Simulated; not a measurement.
# Ti on the Al site in Al₂O₃: how the atoms around it move

Ti on the Al site in Al₂O₃, a crystal with space group R3̄c: charge state −1, in a supercell of 80 atoms. The atoms were relaxed with PBEsol.

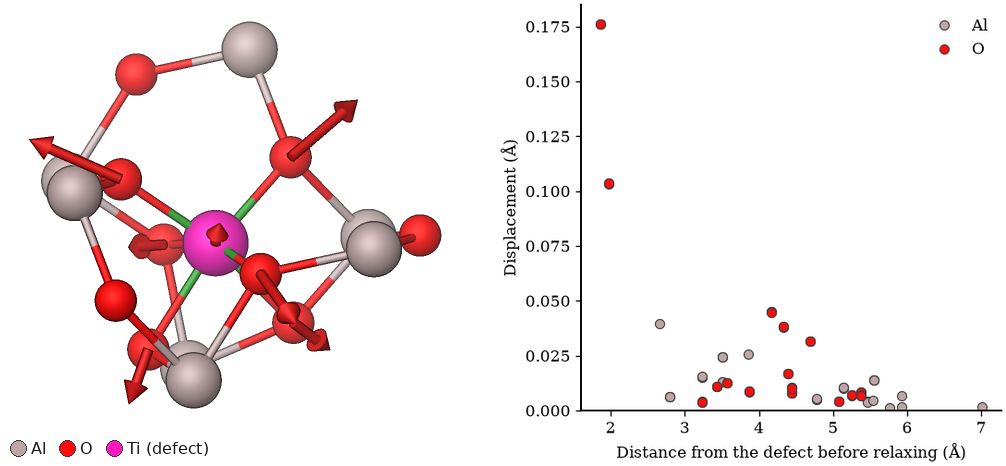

Left: the surroundings of the defect before relaxing, with arrows 9 times as long as the displacements. Right: how far each other atom moves.

The nearest neighbours of the Ti atom are six O. Their distance from it grows from 1.92 to 2.06 Å on average. The largest displacement of another atom is 0.18 Å; beyond 4.8 Å, half the shortest distance between a defect and its periodic image, no atom moves by more than 0.02 Å.

The run (relaxation of atoms, PBEsol, TiAl31O48, 80 atoms, charge -1, k-mesh 1×1×1, cutoff 420 eV) took 65 s on 4 threads of AMD EPYC 7R13 (Zen 3), shared host.
